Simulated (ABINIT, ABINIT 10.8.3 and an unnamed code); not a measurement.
# SrNiF6 (R-3m): Bethe-Salpeter spectra with ABINIT

Aim: the absorption spectrum of SrNiF6 (R-3m) with electron-hole interaction, and what each part of the kernel does.

Method: LDA and many-body steps on it, plane waves, in ABINIT 10.8.3 and the unnamed code.

## (1) Set-up

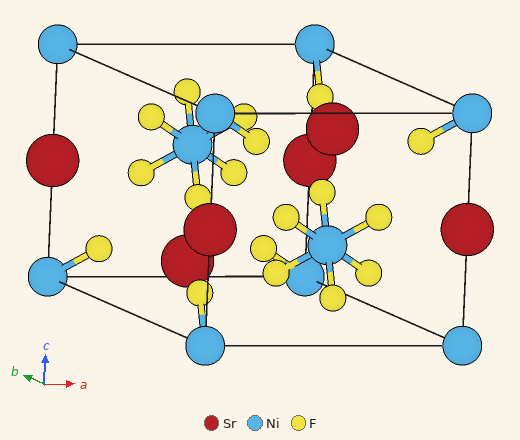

Start, viewed slightly off an axis; strontium red, nickel blue, fluorine yellow. This picture shows the conventional cell, with its axes. Bonds to atoms that aren't drawn are left out. Some periodic images of atoms are drawn too.

The cell and positions come from the Crystallography Open Database and are kept as given unless a step says otherwise.

## (2) Empty states on the mesh, 2×2×2 mesh, 90 bands

This step: ABINIT 10.8.3; DFT, LDA, plane waves, norm-conserving pseudopotentials.

The sums over transitions need many empty states on a uniform mesh; this step solves for them.

run.abi

```
acell 3*1.0 Angstrom
rprim 
  3.536999999979 2.042087902112 2.218666666700
  -3.536999999979 2.042087902112 2.218666666700
  -0.000000000000 -4.084175804224 2.218666666700
ntypat 3
znucl 38 28 9
natom 8
typat 1 2 3 3 3 3 3 3
xred 
  0.500000000000 0.500000000000 0.500000000000
  0.000000000000 0.000000000000 0.000000000000
  0.276000000000 0.916000000000 0.276000000000
  0.276000000000 0.276000000000 0.916000000000
  0.916000000000 0.276000000000 0.276000000000
  0.724000000000 0.084000000000 0.724000000000
  0.084000000000 0.724000000000 0.724000000000
  0.724000000000 0.724000000000 0.084000000000
pp_dirpath "pseudos"
pseudos "Sr.upf, Ni.upf, F.upf"
ecut 45
ngkpt 2 2 2
nshiftk 1
shiftk 0 0 0
kptopt 1
chksymbreak 0
iscf -2
irdden 1
istwfk *1
nband 90
nbdbuf 8
tolwfr 1e-09
nstep 60
prtvol 0
indata_prefix "in"
outdata_prefix "out"
tmpdata_prefix "tmp"
```

Command:

```sh
$ OMP_NUM_THREADS=1 mpirun -n 4 abinit run.abi > log
```

Numbers of over 12 decimals in the logs are rounded to 6 here.

The log of the run:

```text
.Version 10.8.3 of ABINIT. v10.8.2 released Aug 2026.

 Symmetries : space group R-3 m (#166); Bravais hR (rhombohedral)
[... echo of the input left out ...]
== DATASET  1 ==================================================================
-   mpi_nproc: 4, omp_nthreads: 1 (-1 if OMP is not activated)

--- !DatasetInfo
iteration_state: {dtset: 1, }
dimensions: {natom: 8, nkpt: 4, mband: 90, nsppol: 1, nspinor: 1, nspden: 1, mpw: 9384, }
cutoff_energies: {ecut:  45.0, pawecutdg:  -1.0, }
[...]
1.13732    1.19065    1.20074    1.22993    1.22993    1.26897    1.27542    1.27542
   1.28970    1.28970    1.29800    1.32098    1.34509    1.36371    1.36371    1.41254
   1.41255    1.45998
 prteigrs : prtvol=0 or 1, do not print more k-points.

== END DATASET(S) ==============================================================
================================================================================

 -outvars: echo values of variables after computation  --------
            nband          90
             nkpt           4
          spgroup         166
 [... the other variables as echoed above ...]

 Calculation completed.
```

The job ended after 22 s (4 MPI ranks of Arm Neoverse V2, shared host; peak memory 0.41 GiB; 89 s of CPU time).

Numbers from this step:

- gap: 0.9919 eV
- k of the valence top: 0.5, 0.5, 0
- k of the conduction bottom: 0, 0, 0
- least direct gap: 0.9984 eV
- k points computed: 4
- lowest point of the top converged band, above the valence top: 33.67 eV

On this mesh the gap is 0.992 eV.

The density comes from a self-consistent run that is not shown.

## (3) Screening, 2×2×2 mesh, 82 bands, screening to 98 eV

The RPA dielectric matrix is built and inverted for each q.

This step: RPA screening on LDA, plane waves, norm-conserving pseudopotentials.

run.abi, as its differences from that of step 2:

```diff
@@ -26,10 +26,11 @@
 chksymbreak 0
-iscf -2
-irdden 1
 istwfk *1
-nband 90
-nbdbuf 8
-tolwfr 1e-09
-nstep 60
-prtvol 0
+occopt 1
+irdwfk 1
+optdriver 3
+nband 82
+ecuteps 3.6
+inclvkb 2
+awtr 1
+symchi 1
 indata_prefix "in"
```

The log of the run:

```text
.Version 10.8.3 of ABINIT. v10.8.2 released Aug 2026.

 Symmetries : space group R-3 m (#166); Bravais hR (rhombohedral)
[... echo of the input left out ...]
== DATASET  1 ==================================================================
-   mpi_nproc: 4, omp_nthreads: 1 (-1 if OMP is not activated)

--- !DatasetInfo
iteration_state: {dtset: 1, }
dimensions: {natom: 8, nkpt: 4, mband: 82, nsppol: 1, nspinor: 1, nspden: 1, mpw: 9384, }
cutoff_energies: {ecut:  45.0, pawecutdg:  -1.0, }
[...]
--------------------------------------------------------------------------------
[... chi0 elements left out ...]
 For q-point:  0.000010 0.000020 0.000030
  dielectric constant =   3.6461
  dielectric constant without local fields =   4.5478

  Average fulfillment of the sum rule on Im[epsilon] for q-point    1 :     26.32  [%]
[... wings left out ...]
  q-point number  2        q = ( 0.500000, 0.000000, 0.000000) [r.l.u.]
--------------------------------------------------------------------------------
[... chi0 elements left out ...]
  Average fulfillment of the sum rule on Im[epsilon] for q-point    2 :     33.14  [%]

 [... 2 further q-points ...]
```

Run time: 21 s. Hardware: 4 MPI ranks; peak memory 1.3 GiB; 84 s of CPU time.

Numbers from this step:

* ε∞ with local fields, on this mesh, along the program's q direction: 3.646
* the same without local fields: 4.548
* plasma frequency: 31.68 eV
* plane waves in the screening matrix: 207

Local fields lower ε∞ by 20 %. On a Γ-centred mesh this coarse the value itself is usually too large, while a short band sum pulls it down.

## (4) Self-energy, 2×2×2 mesh, 82 bands, screening to 98 eV

The self-energy is evaluated for the states that the input lists, and the levels follow from it, in one-shot runs by the linearised quasiparticle equation.

This step: G0W0 on LDA, plane waves, norm-conserving pseudopotentials.

run.abi, as its differences from that of step 3:

```diff
@@ -29,8 +29,17 @@
 irdwfk 1
-optdriver 3
+optdriver 4
 nband 82
+gwcalctyp 0
+ecutsigx 45
+symsigma 1
+nkptgw 2
+kptgw 
+  0.5000000000 0.5000000000 0.0000000000
+  0.0000000000 0.0000000000 0.0000000000
+bdgw 
+  34 37
+  34 37
 ecuteps 3.6
-inclvkb 2
-awtr 1
-symchi 1
+irdscr 1
+ppmodel 1
 indata_prefix "in"
```

The log of the run:

```text
.Version 10.8.3 of ABINIT. v10.8.2 released Aug 2026.

 Symmetries : space group R-3 m (#166); Bravais hR (rhombohedral)
[... echo of the input left out ...]
== DATASET  1 ==================================================================
-   mpi_nproc: 4, omp_nthreads: 1 (-1 if OMP is not activated)

--- !DatasetInfo
iteration_state: {dtset: 1, }
dimensions: {natom: 8, nkpt: 4, mband: 82, nsppol: 1, nspinor: 1, nspden: 1, mpw: 9384, }
cutoff_energies: {ecut:  45.0, pawecutdg:  -1.0, }
[...]
Band     E0 <VxcDFT>   SigX SigC(E0)      Z dSigC/dE  Sig(E)    E-E0       E
[...]
36   2.418 -28.617 -23.697  -2.174   0.741  -0.350 -26.583   2.035   4.452
       37   2.418 -28.618 -23.697  -2.174   0.741  -0.350 -26.583   2.035   4.452

== END DATASET(S) ==============================================================
================================================================================

 -outvars: echo values of variables after computation  --------
           etotal      0.0000000000E+00
            nband          82
             nkpt           4
          spgroup         166
 [... the other variables as echoed above ...]

 Calculation completed.
```

Wall time 5.6 s (4 MPI ranks); peak memory 0.93 GiB; 22 s of CPU time.

This step gave:

| Quantity | Value |
| --- | --- |
| G0W0 gap on the points computed | 3.59 eV |
| starting gap on the mesh | 0.9919 eV |
| k of the valence top | 0.5, 0.5, 0 |
| k of the conduction bottom | 0.5, 0.5, 0 |
| least direct G0W0 gap on the computed points | 3.59 eV |

The gap on the mesh goes from 0.99 eV to 3.59 eV, a correction of +2.60 eV.

The gap opens by 2.598 eV; the next steps shift the empty bands rigidly by 2.598 eV.

## (5) Excitons

Light makes an electron and a hole together. The Bethe-Salpeter equation adds their screened attraction and their exchange, in a window of bands around the gap.

This step: Bethe-Salpeter equation on LDA with a scissors shift, plane waves, norm-conserving pseudopotentials.

run.abi, as its differences from that of step 4:

```diff
@@ -29,17 +29,17 @@
 irdwfk 1
-optdriver 4
-nband 82
-gwcalctyp 0
-ecutsigx 45
-symsigma 1
-nkptgw 2
-kptgw 
-  0.5000000000 0.5000000000 0.0000000000
-  0.0000000000 0.0000000000 0.0000000000
-bdgw 
-  34 37
-  34 37
+optdriver 99
+bs_calctype 1
+mbpt_sciss 2.598 eV
+bs_loband 16
+nband 37
+bs_exchange_term 1
+bs_coulomb_term 11
+bs_coupling 0
+bs_algorithm 1
+bs_freq_mesh 0 10 0.1 eV
+zcut 0.15 eV
 ecuteps 3.6
+ecutwfn 22.5
+inclvkb 2
 irdscr 1
-ppmodel 1
 indata_prefix "in"
```

The log of the run:

```text
.Version 10.8.3 of ABINIT. v10.8.2 released Aug 2026.

 Symmetries : space group R-3 m (#166); Bravais hR (rhombohedral)
[... echo of the input left out ...]
== DATASET  1 ==================================================================
-   mpi_nproc: 4, omp_nthreads: 1 (-1 if OMP is not activated)

--- !DatasetInfo
iteration_state: {dtset: 1, }
dimensions: {natom: 8, nkpt: 4, mband: 37, nsppol: 1, nspinor: 1, nspden: 1, mpw: 3339, }
cutoff_energies: {ecut:  22.5, pawecutdg:  -1.0, }
electrons: {nelect:   7.00000000E+01, charge:   0.00000000E+00, occopt:   1.00000000E+00, tsmear:   1.00000000E-02, }

 Exciton: Calculation of dielectric properties by solving the Bethe-Salpeter equation
 in frequency domain and reciprocal space on a transitions basis set.
 Based on a program developed by L. Reining, V. Olevano, F. Sottile,
 S. Albrecht, and G. Onida. Incorporated in ABINIT by M. Giantomassi.

.Using double precision arithmetic ; gwpc =  8

[... cell and pseudopotentials left out ...]
--------------------------------------------------------------------------------

 ==== K-mesh for the wavefunctions ====
 Number of points in the irreducible wedge :     4
[... list of points left out ...]
 Together with 12 symmetry operations and time-reversal symmetry
 yields     8 points in the full Brillouin Zone.

 ==== Q-mesh for the screening function ====
 Number of points in the irreducible wedge :     4
[... list of points left out ...]
 Together with 12 symmetry operations and time-reversal symmetry
 yields     8 points in the full Brillouin Zone.

 vcoul_init : cutoff-mode = AUXILIARY_FUNCTION
 q-points for optical limit:   1
     1)      0.000010    0.000020    0.000030
 setmesh: FFT mesh size selected  =    25x   25x   25
          total number of points  =        15625

 ==== Fundamental parameters for the solution of the Bethe-Salpeter equation: ====
 Algorithm: Direct diagonalization.
 Dimension of the v, W matrices,  npweps  = 207
 Cutoff for the wavefunctions,    npwwfn  = 3339
 Number of k-points in the IBZ,   nkibz   = 4
 Highest empty band included,     nband   = 37
 === Spin UP ===
 Number of resonant transitions          320
 Lowest occupied state                   16
 Highest occupied state                  35
 Lowest unoccupied state                 36
 Highest unoccupied state                37
 Minimum frequency [eV]           Emin    =   0.00
 Maximum frequency [eV]           Emax    =  10.00
 Frequency step [eV]              dE      =   0.10
 Lorentzian broadening [eV]       eta     =   0.15
 RPA L0 with KS energies and KS wavefunctions
 Scissors operator energy [eV] =          2.60
 Local fields effects (v term) included
 Excitonic effects (W term) included
 Full W_GG' included
 W is read from an external SCR file
 Resonant-only calculation (Hermitian case)

 Calculating epsilon_Macro(q-->0,w), along the following directions:
 q = (  1.355697  0.000000  0.000000) [r.l.u.]
 q = (  0.000000  1.355697  0.000000) [r.l.u.]
 q = (  0.000000  0.000000  1.355697) [r.l.u.]
 q = (  1.063785 -1.063785  0.000000) [r.l.u.]
 q = (  0.614177  0.614177 -1.228354) [r.l.u.]
 q = (  0.667285  0.667285  0.667285) [r.l.u.]
 Number of electrons calculated from density =   69.9006; Expected =   70.0000
 average of density, n =  0.107729
 r_s =    1.3037
 omega_plasma =   31.6608 [eV]

. Writing resonant excitonic Hamiltonian on file out_BSR; file size=   0.00 [Gb].
 Direct diagonalization of the resonant excitonic Hamiltonian, Matrix size= 320
. Using LAPACK sequential version.
 Excitonic eigenvalues in eV up to n=   32
   0.94131   1.04868   1.04948   1.57066   1.57598   1.57670   2.22306   2.22337
   2.58755   2.59922   2.59977   2.64389   2.64532   2.65471   2.69626   2.79882
   2.79956   2.82944   2.83829   2.84149   2.84216   2.91194   3.01836   3.01953
   3.03823   3.03934   3.04080   3.05618   3.05742   3.09046   3.09492   3.11726

 First excitonic eigenvalue=    0.94 [eV]
 Last  excitonic eigenvalue=   16.49 [eV]

 GW  direct gap       3.60  0.00 [eV]
 EXC direct gap       0.94  0.00 [eV]
 EXC binding energy   2.66  0.00 [eV]

 Excitonic eigenvalues up to the GW energy gap [eV]
  1 (  0.94  0.00)
  2 (  1.05  0.00)
  3 (  1.05  0.00)
  4 (  1.57  0.00)
  5 (  1.58  0.00)
  6 (  1.58  0.00)
[...]
61 (  3.59  0.00)
 62 (  3.59  0.00)
 63 (  3.60  0.00)

 Macroscopic dielectric function:
 omega [eV] <KS_RPA_nlf>  <GW_RPA_nlf>  <BSE>
   0.0000   3.5533   0.0000   2.4480   0.0000   2.4775   0.0000
   0.1000   3.5559   0.0078   2.4484   0.0012   2.4781   0.0016
   0.2000   3.5637   0.0158   2.4495   0.0024   2.4797   0.0033
   0.3000   3.5767   0.0240   2.4515   0.0036   2.4825   0.0050
   0.4000   3.5953   0.0326   2.4543   0.0048   2.4863   0.0067
   0.5000   3.6198   0.0419   2.4579   0.0061   2.4913   0.0084
   0.6000   3.6505   0.0519   2.4624   0.0073   2.4975   0.0103
   0.7000   3.6882   0.0630   2.4677   0.0086   2.5049   0.0122
   0.8000   3.7334   0.0754   2.4738   0.0099   2.5136   0.0142
   0.9000   3.7873   0.0898   2.4809   0.0113   2.5236   0.0164

 Writing KS-RPA macroscopic dielectric function without local fields to file: out_RPA_NLF_MDF
 Writing GW-RPA macroscopic dielectric function without local fields to file: out_GW_NLF_MDF
 Writing EXC Macroscopic dielectric function to file: out_EXC_MDF

== END DATASET(S) ==============================================================
================================================================================

 -outvars: echo values of variables after computation  --------
           etotal      0.0000000000E+00
            nband          37
             nkpt           4
          spgroup         166
 [... the other variables as echoed above ...]

 Calculation completed.
```

It took 14 s on 4 MPI ranks; peak memory 0.45 GiB; 55 s of CPU time.

This step gave:

```yaml
direct_gap_of_the_transition_levels: 3.597 eV
transitions_in_the_window: 320
first_strong_exciton_over_a_fiftieth_of_the_strongest_listed: 2.588 eV
lowest_state: 0.9413 eV
binding_of_the_lowest_state_below_the_direct_gap: 2.655 eV
coulomb_term_of_one_mesh_cell: 1.224 eV
```

The lowest state lies at 0.941 eV, 2.655 eV under the direct gap.

Lines within 3 meV are set at the lowest of them, and the highest group, which the list may cut short, is left out; lines within 3 meV are set at the lowest of them, and the highest group, which the list may cut short, is left out. Lines of the exciton spectrum (strongest = 100):

```tsv
position (eV)	lines merged	oscillator strength, relative
0.941	1	0.0
1.049	2	0.8
1.571	1	0.5
1.576	2	0.1
2.223	2	0.8
2.587	1	4.8
2.599	2	100
2.644	2	12
2.655	1	0.1
```

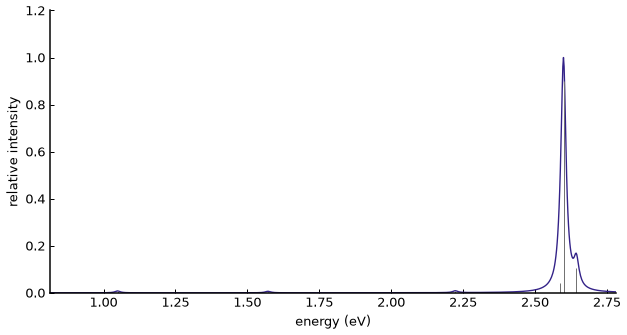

The exciton spectrum, broadened with Lorentzians of width 0.021 eV; bars mark the lines.

The ε₂ has structure finer than the step of the table below, so its rows give means over 0.5 eV, whole bins alone (the curve runs from 0 to 10 eV). Peaks (eV: height): BSE 4.40: 2.70, 6.10: 3.46, 8.60: 13.4; no electron-hole interaction 5.40: 5.87, 6.20: 3.22, 6.90: 7.90, 8.00: 3.90; Kohn-Sham, no shift 2.80: 5.87, 3.60: 3.20, 4.30: 7.85, 5.40: 3.90.

Mean over the three Cartesian directions of q; broadening 0.15 eV; transition window only. Limits: finite bands, cutoff and mesh; no spin polarisation; d states lean on the start; no spin-orbit coupling; coarse k mesh. The ε₂ by photon energy; means over each step:

```tsv
photon energy (eV)	BSE	no electron-hole interaction	Kohn-Sham, no shift
0.5	0.00845	0.00608	0.0429
1.0	0.0188	0.0127	0.111
1.5	0.0331	0.0207	0.329
2.0	0.0610	0.0313	1.56
2.5	0.168	0.0466	3.31
3.0	0.501	0.0717	4.46
3.5	1.12	0.121	2.63
4.0	1.88	0.273	3.19
4.5	2.47	1.27	5.06
5.0	1.66	2.76	2.95
5.5	1.23	4.85	2.95
6.0	2.36	2.66	0.592
6.5	1.54	2.74	0.186
7.0	0.712	5.50	0.0998
7.5	0.512	3.05	0.0638
8.0	1.62	3.11	0.0447
8.5	8.79	0.882	0.0331
9.0	2.36	0.222	0.0254
9.5	0.434	0.114	0.0201
```

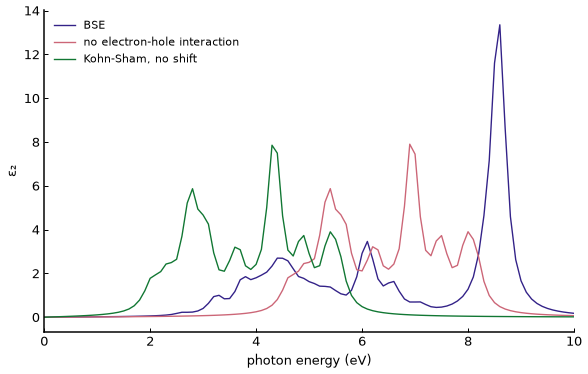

ε₂ against photon energy.

## (6) Triplet (no exchange term)

run.abi, as its differences from that of step 5:

```diff
@@ -32,5 +32,5 @@
 mbpt_sciss 2.598 eV
-bs_loband 16
+bs_loband 24
 nband 37
-bs_exchange_term 1
+bs_exchange_term 0
 bs_coulomb_term 11
@@ -38,3 +38,3 @@
 bs_algorithm 1
-bs_freq_mesh 0 10 0.1 eV
+bs_freq_mesh 0 8 0.05 eV
 zcut 0.15 eV
```

The log of the run:

```text
.Version 10.8.3 of ABINIT. v10.8.2 released Aug 2026.

 Symmetries : space group R-3 m (#166); Bravais hR (rhombohedral)
[... echo of the input left out ...]
== DATASET  1 ==================================================================
-   mpi_nproc: 4, omp_nthreads: 1 (-1 if OMP is not activated)

--- !DatasetInfo
iteration_state: {dtset: 1, }
dimensions: {natom: 8, nkpt: 4, mband: 37, nsppol: 1, nspinor: 1, nspden: 1, mpw: 3339, }
cutoff_energies: {ecut:  22.5, pawecutdg:  -1.0, }
electrons: {nelect:   7.00000000E+01, charge:   0.00000000E+00, occopt:   1.00000000E+00, tsmear:   1.00000000E-02, }

 Exciton: Calculation of dielectric properties by solving the Bethe-Salpeter equation
 in frequency domain and reciprocal space on a transitions basis set.
 Based on a program developed by L. Reining, V. Olevano, F. Sottile,
 S. Albrecht, and G. Onida. Incorporated in ABINIT by M. Giantomassi.

.Using double precision arithmetic ; gwpc =  8

[... cell and pseudopotentials left out ...]
--------------------------------------------------------------------------------

 ==== K-mesh for the wavefunctions ====
 Number of points in the irreducible wedge :     4
[... list of points left out ...]
 Together with 12 symmetry operations and time-reversal symmetry
 yields     8 points in the full Brillouin Zone.

 ==== Q-mesh for the screening function ====
 Number of points in the irreducible wedge :     4
[... list of points left out ...]
 Together with 12 symmetry operations and time-reversal symmetry
 yields     8 points in the full Brillouin Zone.

 vcoul_init : cutoff-mode = AUXILIARY_FUNCTION
 q-points for optical limit:   1
     1)      0.000010    0.000020    0.000030
 setmesh: FFT mesh size selected  =    25x   25x   25
          total number of points  =        15625

[...]
average of density, n =  0.107729
 r_s =    1.3037
 omega_plasma =   31.6608 [eV]

. Writing resonant excitonic Hamiltonian on file out_BSR; file size=   0.00 [Gb].
 Direct diagonalization of the resonant excitonic Hamiltonian, Matrix size= 192
. Using LAPACK sequential version.
 Excitonic eigenvalues in eV up to n=   32
   0.93427   1.05025   1.05049   1.38645   1.38667   1.39366   2.19269   2.19295
   2.42976   2.43036   2.51751   2.61448   2.63204   2.63374   2.71928   2.78798
   2.78958   2.81214   2.82968   2.83007   2.84587   2.91755   2.92848   2.95992
   2.96346   3.01908   3.01999   3.03958   3.03989   3.04843   3.05918   3.06245

 First excitonic eigenvalue=    0.93 [eV]
 Last  excitonic eigenvalue=    5.60 [eV]

 GW  direct gap       3.60  0.00 [eV]
 EXC direct gap       0.93  0.00 [eV]
 EXC binding energy   2.66  0.00 [eV]

 Excitonic eigenvalues up to the GW energy gap [eV]
  1 (  0.93  0.00)
  2 (  1.05  0.00)
  3 (  1.05  0.00)
[...]
62 (  3.54  0.00)
 63 (  3.59  0.00)

 Macroscopic dielectric function:
 omega [eV] <KS_RPA_nlf>  <GW_RPA_nlf>  <BSE>
   0.0000   2.5548   0.0000   1.8055   0.0000   2.2585   0.0000
   0.0500   2.5554   0.0032   1.8055   0.0004   2.2588   0.0017
   0.1000   2.5570   0.0064   1.8057   0.0008   2.2597   0.0035
[...]
0.4000   2.5894   0.0270   1.8099   0.0034   2.2773   0.0145
   0.4500   2.5989   0.0308   1.8111   0.0038   2.2824   0.0165

 Writing KS-RPA macroscopic dielectric function without local fields to file: out_RPA_NLF_MDF
 Writing GW-RPA macroscopic dielectric function without local fields to file: out_GW_NLF_MDF
 Writing EXC Macroscopic dielectric function to file: out_EXC_MDF

== END DATASET(S) ==============================================================
================================================================================

 -outvars: echo values of variables after computation  --------
           etotal      0.0000000000E+00
            nband          37
             nkpt           4
          spgroup         166
 [... the other variables as echoed above ...]

 Calculation completed.
```

Wall time 7.6 s (4 MPI ranks); peak memory 0.47 GiB.

The lowest triplet lies at 0.934 eV; without spin-orbit coupling triplets are dark, so no spectrum is read.

(Continued in part 2 of 3.)

[Paths, hosts, dates, memory and timing lines, banners, echoed tables and standing remarks are left out of the program output.]

[Logs are printed without paths, hosts, clocks, repeated set-up lines and the standing remarks that a program may print on its own settings, such as how far it seeks lower states.]

[Runs of the session that timed out or met a known fault of the program may be left out.]

[Hosts, paths, dates, database ids (printed as entryN), source tags and the programs' standing remarks are cut or masked in the printed files.]

[G0W0 gaps are taken among the corrected bands and points alone; a level outside them can change the order at an edge.]

[Where the unnamed code stands beside ABINIT at settings called matched, ABINIT's density can come from a denser mesh and the files from another edition; pairs whose starting gaps differed by over 0.03 eV were left out, so agreement reads better than it is.]
